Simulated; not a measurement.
**BeHSe (quartet): PBE, BLYP, r2SCAN, B97M-V, PBE0, B3LYP over vertical spin and charge gaps, def2-QZVPP**

How well do these functionals follow the top wave-function level for BeHSe (quartet) over vertical spin and charge gaps?

Computed with an electronic-structure code, Gaussian basis. Level: def2-QZVPP, all electrons in the functionals.

Plan: PBE, BLYP, r2SCAN, B97M-V, PBE0, B3LYP, at charge 0, quartet; charge 0, doublet; charge 0, sextet; charge 1, triplet; charge 1, quintet.

10 further runs of the same task are left out: 10 set aside as unsound or not needed.

## (1) The system

The geometry is a PBE0/def2-TZVP stationary point (not a proven minimum). No spin-orbit coupling is included. The filled d shell of Se may be among the frozen orbitals whatever the setting's name suggests; the logs give the count.

3 atoms, charge 0, spin multiplicity 4.

Atoms are counted from 1 here; the program's logs count them from 0.

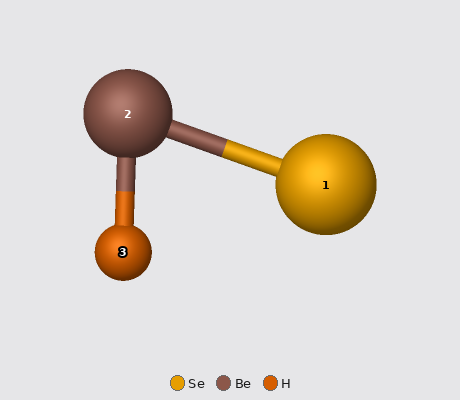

The geometry (selenium amber, beryllium brown, hydrogen orange); atoms are numbered from 1 in the order of the file.

No dispersion term is added; B97M-V holds VV10 nonlocal correlation. B3LYP takes the VWN-RPA correlation.

The geometry shown and the zero of energy belong to the point charge 0, quartet. The yardstick, RCCSD(T), and other wave-function levels (R restricted, U unrestricted, valence and pair active spaces) come from earlier runs.

## (2) PBE, charge 0, quartet

Contents of in.yaml:

```yaml
crystal:
  periodic: [false, false, false]
  atoms:
    - {symbol: Se, position_ang: [0.000000, 0.012087, 0.244748]}
    - {symbol: Be, position_ang: [0.000000, -0.239276, -1.957381]}
    - {symbol: H, position_ang: [0.000000, 1.192509, -1.671733]}
basis:
  gaussian: {orbitals: "def2-QZVPP.json"}
magnetization: {spin_polarized: true, initial_magnetization: 3}
hamiltonian: {xc: {name: PBE}}
output: {orbitals: {seedname: orbitals}}
```

Run with:

```bash
> dft run in.yaml --threads 1 --pin off --events-out ev --progress --plain --max-ram 2393MiB
```

Output, cut to the lines that bear on the results:

```text
Functional definition: PBE
  name "PBE"
  cite "Perdew, Burke & Ernzerhof, Phys. Rev. Lett. 77, 3865 (1996) doi:10.1103/PhysRevLett.77.3865"
  parent pbe
[...]
726 factors; their error is unknown
[...]
mean field -65754.38975448 eV, -2416.4292535510 hartree, gradient 2.1e-5 eV, S^2 3.753980; 4 other end points of the search recorded, 0 dependent functions left out
reference -65754.38979283 eV, -2416.4292549603 hartree; 21, 18 occupied and 134, 137 virtual orbitals, 726 factors
Total energy: -65754.38979283 eV, -2416.4292549603 hartree
```

Run time: 6.5 s. Hardware: 1 thread of Arm Neoverse V2, shared host; peak memory 0.27 GiB.

From the report: ⟨S²⟩ of the determinant 3.754 (pure quartet: 3.75).

## (3) PBE, charge 0, doublet

in.yaml, as its differences from that of step 2:

```diff
@@ -8,3 +8,3 @@
   gaussian: {orbitals: "def2-QZVPP.json"}
-magnetization: {spin_polarized: true, initial_magnetization: 3}
+magnetization: {spin_polarized: true, initial_magnetization: 1}
 hamiltonian: {xc: {name: PBE}}
```

Same command.

Output, cut to the lines that bear on the results:

```text
Functional definition: PBE
  name "PBE"
  cite "Perdew, Burke & Ernzerhof, Phys. Rev. Lett. 77, 3865 (1996) doi:10.1103/PhysRevLett.77.3865"
  parent pbe
[...]
726 factors; their error is unknown
[...]
mean field -65755.96577329 eV, -2416.4871711738 hartree, gradient 5.0e-5 eV, S^2 0.756208; 14 other end points of the search recorded, 0 dependent functions left out
reference -65755.96580983 eV, -2416.4871725166 hartree; 20, 19 occupied and 135, 136 virtual orbitals, 726 factors
Total energy: -65755.96580983 eV, -2416.4871725166 hartree
```

It took 19 s on 1 thread of Arm Neoverse V2, shared host; peak memory 0.28 GiB.

From the report: ⟨S²⟩ of the determinant 0.756 (pure doublet: 0.75).

From charge 0, quartet: -36.3 kcal/mol.

## (4) PBE, charge 0, sextet

in.yaml, as its differences from that of step 3:

```diff
@@ -8,3 +8,3 @@
   gaussian: {orbitals: "def2-QZVPP.json"}
-magnetization: {spin_polarized: true, initial_magnetization: 1}
+magnetization: {spin_polarized: true, initial_magnetization: 5}
 hamiltonian: {xc: {name: PBE}}
```

Same command.

Output, cut to the lines that bear on the results:

```text
Functional definition: PBE
  name "PBE"
  cite "Perdew, Burke & Ernzerhof, Phys. Rev. Lett. 77, 3865 (1996) doi:10.1103/PhysRevLett.77.3865"
  parent pbe
[...]
726 factors; their error is unknown
[...]
mean field -65749.39543879 eV, -2416.2457158346 hartree, gradient 2.3e-5 eV, S^2 8.753014; 3 other end points of the search recorded, 0 dependent functions left out
reference -65749.39547931 eV, -2416.2457173238 hartree; 22, 17 occupied and 133, 138 virtual orbitals, 726 factors
Total energy: -65749.39547931 eV, -2416.2457173238 hartree
```

Run time: 6 s. Hardware: 1 thread of Arm Neoverse V2, shared host; peak memory 0.25 GiB.

From the report: ⟨S²⟩ of the determinant 8.753 (pure sextet: 8.75).

From charge 0, quartet: +115.2 kcal/mol.

## (5) PBE, charge 1, triplet

in.yaml, as its differences from that of step 4:

```diff
@@ -8,3 +8,4 @@
   gaussian: {orbitals: "def2-QZVPP.json"}
-magnetization: {spin_polarized: true, initial_magnetization: 5}
+total_charge: 1
+magnetization: {spin_polarized: true, initial_magnetization: 2}
 hamiltonian: {xc: {name: PBE}}
```

The command is unchanged.

Output, cut to the lines that bear on the results:

```text
Functional definition: PBE
  name "PBE"
  cite "Perdew, Burke & Ernzerhof, Phys. Rev. Lett. 77, 3865 (1996) doi:10.1103/PhysRevLett.77.3865"
  parent pbe
[...]
726 factors; their error is unknown
[...]
mean field -65747.17205799 eV, -2416.1640080971 hartree, gradient 3.7e-5 eV, S^2 2.010106; 5 other end points of the search recorded, 0 dependent functions left out
reference -65747.17210041 eV, -2416.1640096562 hartree; 20, 18 occupied and 135, 137 virtual orbitals, 726 factors
Total energy: -65747.17210041 eV, -2416.1640096562 hartree
```

It took 7.5 s on 1 thread of Arm Neoverse V2, shared host; peak memory 0.25 GiB.

From the report: ⟨S²⟩ of the determinant 2.010 (pure triplet: 2.00).

From charge 0, quartet: +166.4 kcal/mol.

## (6) PBE, charge 1, quintet

in.yaml, as its differences from that of step 5:

```diff
@@ -9,3 +9,3 @@
 total_charge: 1
-magnetization: {spin_polarized: true, initial_magnetization: 2}
+magnetization: {spin_polarized: true, initial_magnetization: 4}
 hamiltonian: {xc: {name: PBE}}
```

Launched as before.

Output, cut to the lines that bear on the results:

```text
Functional definition: PBE
  name "PBE"
  cite "Perdew, Burke & Ernzerhof, Phys. Rev. Lett. 77, 3865 (1996) doi:10.1103/PhysRevLett.77.3865"
  parent pbe
[...]
726 factors; their error is unknown
[...]
mean field -65744.19979302 eV, -2416.0547793744 hartree, gradient 8.7e-5 eV, S^2 6.003915; 0 other end points of the search recorded, 0 dependent functions left out
reference -65744.19983966 eV, -2416.0547810883 hartree; 21, 17 occupied and 134, 138 virtual orbitals, 726 factors
Total energy: -65744.19983966 eV, -2416.0547810883 hartree
```

Run time: 2.7 s. Hardware: 1 thread of Arm Neoverse V2, shared host.

From the report: ⟨S²⟩ of the determinant 6.004 (pure quintet: 6.00).

From charge 0, quartet: +235.0 kcal/mol.

## (7) BLYP, charge 0, quartet

in.yaml, as its differences from that of step 6:

```diff
@@ -8,5 +8,3 @@
   gaussian: {orbitals: "def2-QZVPP.json"}
-total_charge: 1
-magnetization: {spin_polarized: true, initial_magnetization: 4}
-hamiltonian: {xc: {name: PBE}}
-output: {orbitals: {seedname: orbitals}}
+magnetization: {spin_polarized: true, initial_magnetization: 3}
+hamiltonian: {xc: {name: BLYP}}
```

Launched as before.

Output, cut to the lines that bear on the results:

```text
Functional definition: BLYP
  name "BLYP"
  cite "Becke, Phys. Rev. A 38, 3098 (1988) doi:10.1103/PhysRevA.38.3098"
  cite "Lee, Yang & Parr, Phys. Rev. B 37, 785 (1988) doi:10.1103/PhysRevB.37.785"
[...]
726 factors; their error is unknown
[...]
mean field -65766.00074977 eV, -2416.8559497577 hartree, gradient 2.1e-5 eV, S^2 3.753555; 4 other end points of the search recorded, 0 dependent functions left out
reference -65766.00101301 eV, -2416.8559594314 hartree; 21, 18 occupied and 134, 137 virtual orbitals, 726 factors
Total energy: -65766.00101301 eV, -2416.8559594314 hartree
```

Run time: 7.5 s. Hardware: 1 thread of Arm Neoverse V2, shared host; peak memory 0.25 GiB.

From the report: ⟨S²⟩ of the determinant 3.754 (pure quartet: 3.75).

## (8) BLYP, charge 0, doublet

in.yaml, as its differences from that of step 7:

```diff
@@ -8,3 +8,3 @@
   gaussian: {orbitals: "def2-QZVPP.json"}
-magnetization: {spin_polarized: true, initial_magnetization: 3}
+magnetization: {spin_polarized: true, initial_magnetization: 1}
 hamiltonian: {xc: {name: BLYP}}
```

The command is unchanged.

Output, cut to the lines that bear on the results:

```text
Functional definition: BLYP
  name "BLYP"
  cite "Becke, Phys. Rev. A 38, 3098 (1988) doi:10.1103/PhysRevA.38.3098"
  cite "Lee, Yang & Parr, Phys. Rev. B 37, 785 (1988) doi:10.1103/PhysRevB.37.785"
[...]
726 factors; their error is unknown
[...]
mean field -65767.64163377 eV, -2416.9162511326 hartree, gradient 5.3e-5 eV, S^2 0.754326; 12 other end points of the search recorded, 0 dependent functions left out
reference -65767.64189383 eV, -2416.9162606894 hartree; 20, 19 occupied and 135, 136 virtual orbitals, 726 factors
Total energy: -65767.64189383 eV, -2416.9162606894 hartree
```

Wall time 18 s (1 thread of Arm Neoverse V2, shared host); peak memory 0.28 GiB.

From the report: ⟨S²⟩ of the determinant 0.754 (pure doublet: 0.75).

From charge 0, quartet: -37.8 kcal/mol.

## (9) BLYP, charge 0, sextet

in.yaml, as its differences from that of step 8:

```diff
@@ -8,3 +8,3 @@
   gaussian: {orbitals: "def2-QZVPP.json"}
-magnetization: {spin_polarized: true, initial_magnetization: 1}
+magnetization: {spin_polarized: true, initial_magnetization: 5}
 hamiltonian: {xc: {name: BLYP}}
```

The command is unchanged.

Output, cut to the lines that bear on the results:

```text
Functional definition: BLYP
  name "BLYP"
  cite "Becke, Phys. Rev. A 38, 3098 (1988) doi:10.1103/PhysRevA.38.3098"
  cite "Lee, Yang & Parr, Phys. Rev. B 37, 785 (1988) doi:10.1103/PhysRevB.37.785"
[...]
726 factors; their error is unknown
[...]
mean field -65760.71466757 eV, -2416.6616898198 hartree, gradient 5.8e-5 eV, S^2 8.752661; 4 other end points of the search recorded, 0 dependent functions left out
reference -65760.71493648 eV, -2416.6616997022 hartree; 22, 17 occupied and 133, 138 virtual orbitals, 726 factors
Total energy: -65760.71493648 eV, -2416.6616997022 hartree
```

Run time: 7.5 s. Hardware: 1 thread of Arm Neoverse V2, shared host; peak memory 0.25 GiB.

From the report: ⟨S²⟩ of the determinant 8.753 (pure sextet: 8.75).

From charge 0, quartet: +121.9 kcal/mol.

## (10) BLYP, charge 1, triplet

in.yaml, as its differences from that of step 9:

```diff
@@ -8,3 +8,4 @@
   gaussian: {orbitals: "def2-QZVPP.json"}
-magnetization: {spin_polarized: true, initial_magnetization: 5}
+total_charge: 1
+magnetization: {spin_polarized: true, initial_magnetization: 2}
 hamiltonian: {xc: {name: BLYP}}
```

Launched as before.

Output, cut to the lines that bear on the results:

```text
Functional definition: BLYP
  name "BLYP"
  cite "Becke, Phys. Rev. A 38, 3098 (1988) doi:10.1103/PhysRevA.38.3098"
  cite "Lee, Yang & Parr, Phys. Rev. B 37, 785 (1988) doi:10.1103/PhysRevB.37.785"
[...]
726 factors; their error is unknown
[...]
mean field -65758.93614428 eV, -2416.5963302946 hartree, gradient 4.9e-5 eV, S^2 2.007420; 5 other end points of the search recorded, 0 dependent functions left out
reference -65758.93642686 eV, -2416.5963406790 hartree; 20, 18 occupied and 135, 137 virtual orbitals, 726 factors
Total energy: -65758.93642686 eV, -2416.5963406790 hartree
```

It took 8.5 s on 1 thread of Arm Neoverse V2, shared host; peak memory 0.25 GiB.

From the report: ⟨S²⟩ of the determinant 2.007 (pure triplet: 2.00).

From charge 0, quartet: +162.9 kcal/mol.

## (11) BLYP, charge 1, quintet

in.yaml, as its differences from that of step 10:

```diff
@@ -9,3 +9,3 @@
 total_charge: 1
-magnetization: {spin_polarized: true, initial_magnetization: 2}
+magnetization: {spin_polarized: true, initial_magnetization: 4}
 hamiltonian: {xc: {name: BLYP}}
```

Launched as before.

Output, cut to the lines that bear on the results:

```text
Functional definition: BLYP
  name "BLYP"
  cite "Becke, Phys. Rev. A 38, 3098 (1988) doi:10.1103/PhysRevA.38.3098"
  cite "Lee, Yang & Parr, Phys. Rev. B 37, 785 (1988) doi:10.1103/PhysRevB.37.785"
[...]
726 factors; their error is unknown
[...]
mean field -65755.84424405 eV, -2416.4827050569 hartree, gradient 6.1e-6 eV, S^2 6.003550; 0 other end points of the search recorded, 0 dependent functions left out
reference -65755.84452537 eV, -2416.4827153950 hartree; 21, 17 occupied and 134, 138 virtual orbitals, 726 factors
Total energy: -65755.84452537 eV, -2416.4827153950 hartree
```

Run time: 3.2 s. Hardware: 1 thread of Arm Neoverse V2, shared host.

From the report: ⟨S²⟩ of the determinant 6.004 (pure quintet: 6.00).

From charge 0, quartet: +234.2 kcal/mol.

## (12) r2SCAN, charge 0, quartet

in.yaml, as its differences from that of step 11:

```diff
@@ -8,4 +8,3 @@
   gaussian: {orbitals: "def2-QZVPP.json"}
-total_charge: 1
-magnetization: {spin_polarized: true, initial_magnetization: 4}
-hamiltonian: {xc: {name: BLYP}}
+magnetization: {spin_polarized: true, initial_magnetization: 3}
+hamiltonian: {xc: {name: r2SCAN}}
```

Launched as before.

Output, cut to the lines that bear on the results:

```text
Functional definition: r2SCAN
  name "r2SCAN"
  cite "Furness, Kaplan, Ning, Perdew & Sun, J. Phys. Chem. Lett. 11, 8208 (2020) doi:10.1021/acs.jpclett.0c02405"
  cite "Furness, Kaplan, Ning, Perdew & Sun, J. Phys. Chem. Lett. 11, 9248 (2020) doi:10.1021/acs.jpclett.0c03077"
  parent r2scan
[...]
726 factors; their error is unknown
[...]
mean field -65764.53473810 eV, -2416.8020748226 hartree, gradient 1.7e-5 eV, S^2 3.759534; 4 other end points of the search recorded, 0 dependent functions left out
reference -65764.53475531 eV, -2416.8020754549 hartree; 21, 18 occupied and 134, 137 virtual orbitals, 726 factors
Total energy: -65764.53475531 eV, -2416.8020754549 hartree
```

It took 16 s on 1 thread of Arm Neoverse V2, shared host; peak memory 0.29 GiB.

From the report: ⟨S²⟩ of the determinant 3.760 (pure quartet: 3.75).

## (13) r2SCAN, charge 0, doublet

in.yaml, as its differences from that of step 12:

```diff
@@ -8,3 +8,3 @@
   gaussian: {orbitals: "def2-QZVPP.json"}
-magnetization: {spin_polarized: true, initial_magnetization: 3}
+magnetization: {spin_polarized: true, initial_magnetization: 1}
 hamiltonian: {xc: {name: r2SCAN}}
```

The command is unchanged.

Output, cut to the lines that bear on the results:

```text
Functional definition: r2SCAN
  name "r2SCAN"
  cite "Furness, Kaplan, Ning, Perdew & Sun, J. Phys. Chem. Lett. 11, 8208 (2020) doi:10.1021/acs.jpclett.0c02405"
  cite "Furness, Kaplan, Ning, Perdew & Sun, J. Phys. Chem. Lett. 11, 9248 (2020) doi:10.1021/acs.jpclett.0c03077"
  parent r2scan
[...]
726 factors; their error is unknown
[...]
mean field -65765.91306688 eV, -2416.8527274710 hartree, gradient 1.7e-5 eV, S^2 0.765854; 10 other end points of the search recorded, 0 dependent functions left out
reference -65765.91308426 eV, -2416.8527281098 hartree; 20, 19 occupied and 135, 136 virtual orbitals, 726 factors
Total energy: -65765.91308426 eV, -2416.8527281098 hartree
```

Run time: 33 s. Hardware: 1 thread of Arm Neoverse V2, shared host; peak memory 0.31 GiB.

From the report: ⟨S²⟩ of the determinant 0.766 (pure doublet: 0.75).

From charge 0, quartet: -31.8 kcal/mol.

## (14) r2SCAN, charge 0, sextet

in.yaml, as its differences from that of step 13:

```diff
@@ -8,3 +8,3 @@
   gaussian: {orbitals: "def2-QZVPP.json"}
-magnetization: {spin_polarized: true, initial_magnetization: 1}
+magnetization: {spin_polarized: true, initial_magnetization: 5}
 hamiltonian: {xc: {name: r2SCAN}}
```

Launched as before.

Output, cut to the lines that bear on the results:

```text
Functional definition: r2SCAN
  name "r2SCAN"
  cite "Furness, Kaplan, Ning, Perdew & Sun, J. Phys. Chem. Lett. 11, 8208 (2020) doi:10.1021/acs.jpclett.0c02405"
  cite "Furness, Kaplan, Ning, Perdew & Sun, J. Phys. Chem. Lett. 11, 9248 (2020) doi:10.1021/acs.jpclett.0c03077"
  parent r2scan
[...]
726 factors; their error is unknown
[...]
mean field -65759.57148384 eV, -2416.6196785927 hartree, gradient 6.6e-5 eV, S^2 8.757198; 0 other end points of the search recorded, 0 dependent functions left out
reference -65759.57150149 eV, -2416.6196792414 hartree; 22, 17 occupied and 133, 138 virtual orbitals, 726 factors
Total energy: -65759.57150149 eV, -2416.6196792414 hartree
```

It took 7.5 s on 1 thread of Arm Neoverse V2, shared host.

From the report: ⟨S²⟩ of the determinant 8.757 (pure sextet: 8.75).

From charge 0, quartet: +114.5 kcal/mol.

## (15) r2SCAN, charge 1, triplet

in.yaml, as its differences from that of step 14:

```diff
@@ -8,3 +8,4 @@
   gaussian: {orbitals: "def2-QZVPP.json"}
-magnetization: {spin_polarized: true, initial_magnetization: 5}
+total_charge: 1
+magnetization: {spin_polarized: true, initial_magnetization: 2}
 hamiltonian: {xc: {name: r2SCAN}}
```

The command is unchanged.

Output, cut to the lines that bear on the results:

```text
Functional definition: r2SCAN
  name "r2SCAN"
  cite "Furness, Kaplan, Ning, Perdew & Sun, J. Phys. Chem. Lett. 11, 8208 (2020) doi:10.1021/acs.jpclett.0c02405"
  cite "Furness, Kaplan, Ning, Perdew & Sun, J. Phys. Chem. Lett. 11, 9248 (2020) doi:10.1021/acs.jpclett.0c03077"
  parent r2scan
[...]
726 factors; their error is unknown
[...]
mean field -65757.19837542 eV, -2416.5324684668 hartree, gradient 3.3e-5 eV, S^2 2.018632; 4 other end points of the search recorded, 0 dependent functions left out
reference -65757.19839060 eV, -2416.5324690245 hartree; 20, 18 occupied and 135, 137 virtual orbitals, 726 factors
Total energy: -65757.19839060 eV, -2416.5324690245 hartree
```

Wall time 17 s (1 thread of Arm Neoverse V2, shared host); peak memory 0.29 GiB.

From the report: ⟨S²⟩ of the determinant 2.019 (pure triplet: 2.00).

From charge 0, quartet: +169.2 kcal/mol.

## (16) r2SCAN, charge 1, quintet

in.yaml, as its differences from that of step 15:

```diff
@@ -9,3 +9,3 @@
 total_charge: 1
-magnetization: {spin_polarized: true, initial_magnetization: 2}
+magnetization: {spin_polarized: true, initial_magnetization: 4}
 hamiltonian: {xc: {name: r2SCAN}}
```

Same command.

Output, cut to the lines that bear on the results:

```text
Functional definition: r2SCAN
  name "r2SCAN"
  cite "Furness, Kaplan, Ning, Perdew & Sun, J. Phys. Chem. Lett. 11, 8208 (2020) doi:10.1021/acs.jpclett.0c02405"
  cite "Furness, Kaplan, Ning, Perdew & Sun, J. Phys. Chem. Lett. 11, 9248 (2020) doi:10.1021/acs.jpclett.0c03077"
  parent r2scan
[...]
726 factors; their error is unknown
[...]
mean field -65754.35128196 eV, -2416.4278397118 hartree, gradient 8.4e-5 eV, S^2 6.009141; 0 other end points of the search recorded, 0 dependent functions left out
reference -65754.35130024 eV, -2416.4278403835 hartree; 21, 17 occupied and 134, 138 virtual orbitals, 726 factors
Total energy: -65754.35130024 eV, -2416.4278403835 hartree
```

It took 7 s on 1 thread of Arm Neoverse V2, shared host.

From the report: ⟨S²⟩ of the determinant 6.009 (pure quintet: 6.00).

From charge 0, quartet: +234.8 kcal/mol.

## (17) B97M-V, charge 0, quartet

in.yaml, as its differences from that of step 16:

```diff
@@ -8,4 +8,3 @@
   gaussian: {orbitals: "def2-QZVPP.json"}
-total_charge: 1
-magnetization: {spin_polarized: true, initial_magnetization: 4}
-hamiltonian: {xc: {name: r2SCAN}}
+magnetization: {spin_polarized: true, initial_magnetization: 3}
+hamiltonian: {xc: {name: B97M-V}}
```

Launched as before.

Output, cut to the lines that bear on the results:

```text
Functional definition: B97M-V
  name "B97M-V"
  cite "Mardirossian & Head-Gordon, J. Chem. Phys. 142, 074111 (2015) doi:10.1063/1.4907719"
  cite "Becke, J. Chem. Phys. 107, 8554 (1997) doi:10.1063/1.475007"
  cite "Vydrov & Van Voorhis, J. Chem. Phys. 133, 244103 (2010) doi:10.1063/1.3521275"
  # Of w^i u^j: cxij and so on, Table III.
[...]
  gx(w, u) = cx00 + cx01*u + cx02*u^2 + (cx10 + cx11*u)*w
[...]
  gos(w, u) = cos00 + cos01*u + cos03*u^3 + cos10*w + cos32*w^3*u^2
[...]
      + integral(e_c_pw_mod_opposite_spin*gos(b97_w_opposite, b97_u_opposite)) + vv10(b, c)
726 factors; their error is unknown
[...]
mean field -65753.56176661 eV, -2416.3988255581 hartree, gradient 2.1e-5 eV, S^2 3.756851; 4 other end points of the search recorded, 0 dependent functions left out
reference -65753.56182125 eV, -2416.3988275659 hartree; 21, 18 occupied and 134, 137 virtual orbitals, 726 factors
Total energy: -65753.56182125 eV, -2416.3988275659 hartree
```

Wall time 29 s (1 thread of Arm Neoverse V2, shared host); peak memory 0.35 GiB.

From the report: ⟨S²⟩ of the determinant 3.757 (pure quartet: 3.75).

## (18) B97M-V, charge 0, doublet

in.yaml, as its differences from that of step 17:

```diff
@@ -8,3 +8,3 @@
   gaussian: {orbitals: "def2-QZVPP.json"}
-magnetization: {spin_polarized: true, initial_magnetization: 3}
+magnetization: {spin_polarized: true, initial_magnetization: 1}
 hamiltonian: {xc: {name: B97M-V}}
```

Same command.

Output, cut to the lines that bear on the results:

```text
Functional definition: B97M-V
  name "B97M-V"
  cite "Mardirossian & Head-Gordon, J. Chem. Phys. 142, 074111 (2015) doi:10.1063/1.4907719"
  cite "Becke, J. Chem. Phys. 107, 8554 (1997) doi:10.1063/1.475007"
  cite "Vydrov & Van Voorhis, J. Chem. Phys. 133, 244103 (2010) doi:10.1063/1.3521275"
  # Of w^i u^j: cxij and so on, Table III.
[...]
  gx(w, u) = cx00 + cx01*u + cx02*u^2 + (cx10 + cx11*u)*w
[...]
  gos(w, u) = cos00 + cos01*u + cos03*u^3 + cos10*w + cos32*w^3*u^2
[...]
      + integral(e_c_pw_mod_opposite_spin*gos(b97_w_opposite, b97_u_opposite)) + vv10(b, c)
726 factors; their error is unknown
[...]
mean field -65755.10958436 eV, -2416.4557068111 hartree, gradient 2.0e-5 eV, S^2 0.759874; 9 other end points of the search recorded, 0 dependent functions left out
reference -65755.10963758 eV, -2416.4557087669 hartree; 20, 19 occupied and 135, 136 virtual orbitals, 726 factors
Total energy: -65755.10963758 eV, -2416.4557087669 hartree
```

Wall time 52 s (1 thread of Arm Neoverse V2, shared host); peak memory 0.36 GiB.

From the report: ⟨S²⟩ of the determinant 0.760 (pure doublet: 0.75).

From charge 0, quartet: -35.7 kcal/mol.

[end of part 1 of 2]
